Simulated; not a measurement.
# The cluster C3H5 (doublet): a spread of methods and bases

How do the results and run time of the cluster C3H5 (doublet) respond when the settings are drawn wide?

The runs use an electronic-structure code, Gaussian basis; the settings change from run to run.

## Step 1: The geometry

The geometry comes from an earlier relaxation with PBE0-D4 in a triple-zeta def2 set; it is a stationary point, not always the lowest conformer.

8 atoms, charge 0, spin multiplicity 2.

Atoms are counted from 1 here; the program's logs count them from 0.

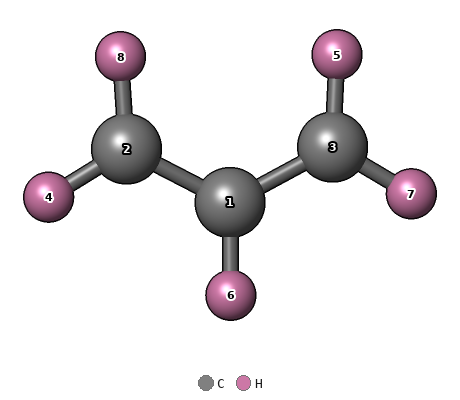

The structure; carbon grey, hydrogen pink; atoms are numbered from 1 in the order of the file.

## Step 2: revPBE0/def2-SVPD

Options: atoms shaken by 0.03 Å, D3(BJ) dispersion.

in.yaml

```yaml
crystal:
  periodic: [false, false, false]
  atoms:
    - {symbol: C, position_ang: [-0.125693, 0.351093, 0.288104]}
    - {symbol: C, position_ang: [0.749151, 0.726099, -0.620294]}
    - {symbol: C, position_ang: [-0.636588, -0.998832, 0.357958]}
    - {symbol: H, position_ang: [1.112193, 1.763040, -0.569219]}
    - {symbol: H, position_ang: [-0.390636, -1.749422, -0.353010]}
    - {symbol: H, position_ang: [-0.403653, 0.906329, 1.154450]}
    - {symbol: H, position_ang: [-1.296634, -1.365894, 1.190442]}
    - {symbol: H, position_ang: [1.068011, 0.179054, -1.464855]}
basis:
  gaussian: {orbitals: def2-SVPD}
magnetization: {spin_polarized: true, initial_magnetization: 1}
hamiltonian: {xc: {name: revPBE0}, dispersion: d3bj}
```

Launch:

```
> dft run in.yaml --threads 2 --pin off --events-out ev --progress --plain --max-ram 4352MiB
```

Output:

```text
Functional definition: revPBE0
  name "revPBE0"
  cite "Zhang & Yang, Phys. Rev. Lett. 80, 890 (1998) doi:10.1103/PhysRevLett.80.890"
  cite "Adamo & Barone, J. Chem. Phys. 110, 6158 (1999) doi:10.1063/1.478522"
  cite "Perdew, Burke & Ernzerhof, Phys. Rev. Lett. 77, 3865 (1996) doi:10.1103/PhysRevLett.77.3865"
  parameter a = 0.25
  parameter kappa = 1.245
  parameter beta = 0.06672455060314922
  exchange = (1 - a)*pbe_x(kappa = kappa, mu = beta*pi^2/3) + a*exact_x
  correlation = pbe_c(beta = beta)
827 factors; their error is unknown
mean field evaluation 1: about -3182.8634 eV, gradient 2.8e1 eV
mean field evaluation 2: about -3182.6555 eV, gradient 2.8e1 eV
mean field evaluation 4: about -3186.9985 eV, gradient 1.6e0 eV
mean field evaluation 8: about -3187.0116 eV, gradient 1.3e-1 eV
mean field evaluation 16: about -3186.9860 eV, gradient 1.6e-4 eV
mean field -3186.98600508 eV, -117.1195754701 hartree, gradient 5.6e-5 eV, S^2 0.786574; 0 other end points of the search recorded, 0 dependent functions left out
reference -3186.98603648 eV, -117.1195766239 hartree; 12, 11 occupied and 88, 89 virtual orbitals, 827 factors
Total energy: -3187.25119717 eV, -117.1293210996 hartree
```

It took 2.9 s on 2 threads of Arm Neoverse N1, shared host.

⟨S²⟩ 0.787.

## Step 3: B3LYP5/def2-mTZVPP

Set apart from the defaults: finite nuclei, relativity set to none, high accuracy.

in.yaml

```yaml
crystal:
  periodic: [false, false, false]
  atoms:
    - {symbol: C, position_ang: [-0.125037, 0.295735, 0.349274]}
    - {symbol: C, position_ang: [0.728897, 0.776671, -0.619350]}
    - {symbol: C, position_ang: [-0.642546, -0.981011, 0.377991]}
    - {symbol: H, position_ang: [1.103764, 1.791260, -0.589017]}
    - {symbol: H, position_ang: [-0.391785, -1.700467, -0.393640]}
    - {symbol: H, position_ang: [-0.411674, 0.973889, 1.150207]}
    - {symbol: H, position_ang: [-1.310516, -1.302444, 1.166235]}
    - {symbol: H, position_ang: [1.048886, 0.146377, -1.441700]}
basis:
  gaussian: {orbitals: def2-mTZVPP, nuclear_model: gaussian}
magnetization: {spin_polarized: true, initial_magnetization: 1}
hamiltonian: {xc: {name: B3LYP5}, pseudopotentials: {relativity: none}}
accuracy: high
scf: {omitted_lower_state_checks: [starts]}
output: {forces: true}
```

Launched as before.

Output (excerpt; [...] marks lines left out):

```text
Functional definition: B3LYP5
  name "B3LYP5"
  cite "Stephens, Devlin, Chabalowski & Frisch, J. Phys. Chem. 98, 11623 (1994) doi:10.1021/j100096a001"
  cite "Becke, Phys. Rev. A 38, 3098 (1988) doi:10.1103/PhysRevA.38.3098"
  cite "Lee, Yang & Parr, Phys. Rev. B 37, 785 (1988) doi:10.1103/PhysRevB.37.785"
  cite "Vosko, Wilk & Nusair, Can. J. Phys. 58, 1200 (1980) doi:10.1139/p80-159"
[...]
1845 factors; integrals over basis functions are off by at most 3.5e-9 eV
[...]
mean field -3189.75811593 eV, -117.2214486649 hartree, gradient 5.9e-8 eV, S^2 0.778064; 0 other end points of the search recorded, 0 dependent functions left out
[...]
reference -3189.75815159 eV, -117.2214499754 hartree; 12, 11 occupied and 70, 71 virtual orbitals, 1845 factors
Total energy: -3189.75815159 eV, -117.2214499754 hartree
Atom 0 at    -0.125037     0.295735     0.349274 Å, force    -0.036513     0.087078     0.102612 eV/Å
Atom 1 at     0.728897     0.776671    -0.619350 Å, force     0.099966     0.070003    -0.104899 eV/Å
Atom 2 at    -0.642546    -0.981011     0.377991 Å, force    -0.068101    -0.144805     0.016934 eV/Å
Atom 3 at     1.103764     1.791260    -0.589017 Å, force     0.009791     0.000452    -0.014289 eV/Å
Atom 4 at    -0.391785    -1.700467    -0.393640 Å, force    -0.014815    -0.016230     0.011680 eV/Å
Atom 5 at    -0.411674     0.973889     1.150207 Å, force    -0.000560     0.000565     0.000611 eV/Å
Atom 6 at    -1.310516    -1.302444     1.166235 Å, force    -0.002986    -0.016434    -0.004456 eV/Å
Atom 7 at     1.048886     0.146377    -1.441700 Å, force     0.013218     0.019371    -0.008193 eV/Å
Dipole moment:    -0.003959     0.009400     0.011119 e Å
Checks for a lower state left out: starts
```

Wall time 9 s (2 threads of Arm Neoverse N1, shared host).

Largest force 0.161 eV/Å, dipole 0.07 D, ⟨S²⟩ 0.778.

## Step 4: SPW92/def2-mTZVP

in.yaml: that of step 3 with these lines changed.

```diff
@@ -12,7 +12,5 @@
 basis:
-  gaussian: {orbitals: def2-mTZVPP, nuclear_model: gaussian}
+  gaussian: {orbitals: def2-mTZVP}
 magnetization: {spin_polarized: true, initial_magnetization: 1}
-hamiltonian: {xc: {name: B3LYP5}, pseudopotentials: {relativity: none}}
-accuracy: high
+hamiltonian: {xc: {name: SPW92}}
 scf: {omitted_lower_state_checks: [starts]}
-output: {forces: true}
```

Launched as before.

Output:

```text
Functional definition: SPW92
  name "SPW92"
  cite "Dirac, Proc. Camb. Phil. Soc. 26, 376 (1930) doi:10.1017/S0305004100016108"
  cite "Slater, Phys. Rev. 81, 385 (1951) doi:10.1103/PhysRev.81.385"
  cite "Perdew & Wang, Phys. Rev. B 45, 13244 (1992) doi:10.1103/PhysRevB.45.13244"
  exchange = slater_x
  correlation = pw_c
these checks for a lower state are left out or cut short: starts
772 factors; their error is unknown
mean field evaluation 1: about -3150.5342 eV, gradient 4.6e1 eV
mean field evaluation 2: about -3137.7291 eV, gradient 6.6e1 eV
mean field evaluation 4: about -3160.7650 eV, gradient 6.0e0 eV
mean field evaluation 8: about -3160.8800 eV, gradient 6.5e-2 eV
mean field evaluation 16: about -3160.8800 eV, gradient 1.2e-5 eV
mean field -3160.88004217 eV, -116.1601990284 hartree, gradient 1.2e-5 eV, S^2 0.756774; 0 other end points of the search recorded, 0 dependent functions left out
reference -3160.88007593 eV, -116.1602002689 hartree; 12, 11 occupied and 60, 61 virtual orbitals, 772 factors
Total energy: -3160.88007593 eV, -116.1602002689 hartree
Checks for a lower state left out: starts
```

Wall time 0.85 s (2 threads of Arm Neoverse N1, shared host).

⟨S²⟩ 0.757.

## Step 5: wB97M-V/STO-3G

This run has density fitting with def2-universal-jkfit, the search for lower states set to full.

in.yaml: that of step 4 with these lines changed.

```diff
@@ -12,5 +12,5 @@
 basis:
-  gaussian: {orbitals: def2-mTZVP}
+  gaussian: {orbitals: STO-3G, fitting: {mean_field: def2-universal-jkfit}}
 magnetization: {spin_polarized: true, initial_magnetization: 1}
-hamiltonian: {xc: {name: SPW92}}
-scf: {omitted_lower_state_checks: [starts]}
+hamiltonian: {xc: {name: wB97M-V}}
+scf: {lower_state_search: full}
```

Same command.

Output (excerpt; [...] marks lines left out):

```text
Functional definition: wB97M-V
  name "wB97M-V"
  cite "Mardirossian & Head-Gordon, J. Chem. Phys. 144, 214110 (2016) doi:10.1063/1.4952647"
  cite "Becke, J. Chem. Phys. 107, 8554 (1997) doi:10.1063/1.475007"
  cite "Vydrov & Van Voorhis, J. Chem. Phys. 133, 244103 (2010) doi:10.1063/1.3521275"
  # Of w^i u^j: cxij and so on, Table III.
[...]
  gx(w, u) = 1 - cx + cx01*u + cx10*w
  gss(w, u) = css00 + css04*u^4 + css10*w + css20*w^2 + css43*w^4*u^3
  gos(w, u) = cos00 + cos10*w + (cos20 + cos21*u)*w^2 + (cos60 + cos61*u)*w^6
[...]
      + integral(e_c_pw_mod_opposite_spin*gos(b97_w_opposite, b97_u_opposite)) + vv10(b, c)
315 factors; integrals over basis functions are off by at most 3.8e-3 eV
315 factors; integrals over basis functions are off by at most 3.0e-7 eV
[...]
mean field -3150.59244941 eV, -115.7821369676 hartree, gradient 1.1e-5 eV, S^2 0.795526; 6 other end points of the search recorded, 0 dependent functions left out
reference -3150.59247269 eV, -115.7821378229 hartree; 12, 11 occupied and 8, 9 virtual orbitals, 315 factors
Total energy: -3150.59247269 eV, -115.7821378229 hartree
```

It took 15 s on 2 threads of Arm Neoverse N1, shared host.

⟨S²⟩ 0.796.

## Step 6: The runs in one table

```csv
level,charge,multiplicity,geometry,functions,energy (eV),time
revPBE0/def2-SVPD,0,2,shaken,100,-3187.251,2.9 s
B3LYP5/def2-mTZVPP,0,2,relaxed,82,-3189.758,9 s
SPW92/def2-mTZVP,0,2,relaxed,72,-3160.880,0.85 s
wB97M-V/STO-3G,0,2,relaxed,20,-3150.592,15 s
```

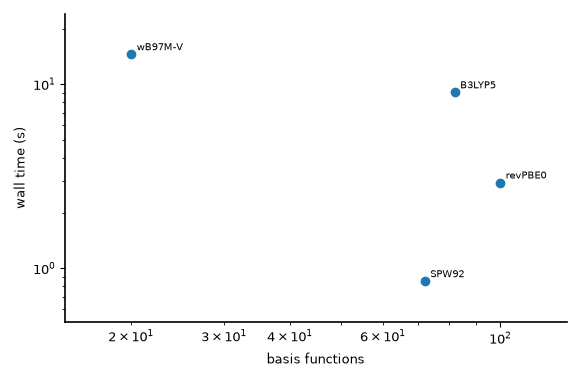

Wall time against the number of basis functions (shared host).

## Step 7: Results

| quantity | value |
| --- | --- |
| runs | 4 |
| quickest | SPW92/def2-mTZVP, 0.85 s |
| slowest | wB97M-V/STO-3G, 15 s |
| spread of total energies, same state and geometry | 39.2 eV |

What this shows: wB97M-V/STO-3G took 17 times as long as SPW92/def2-mTZVP. The jobs differ in tasks and options as well as level. Total energies at one charge and spin differ by 39 eV between levels, so only differences within one level mean anything. At the PBE0-D4/def2-TZVP geometry and in the same state, runs without warnings or point charges leave forces up to 0.16 eV/Å (B3LYP5/def2-mTZVPP).
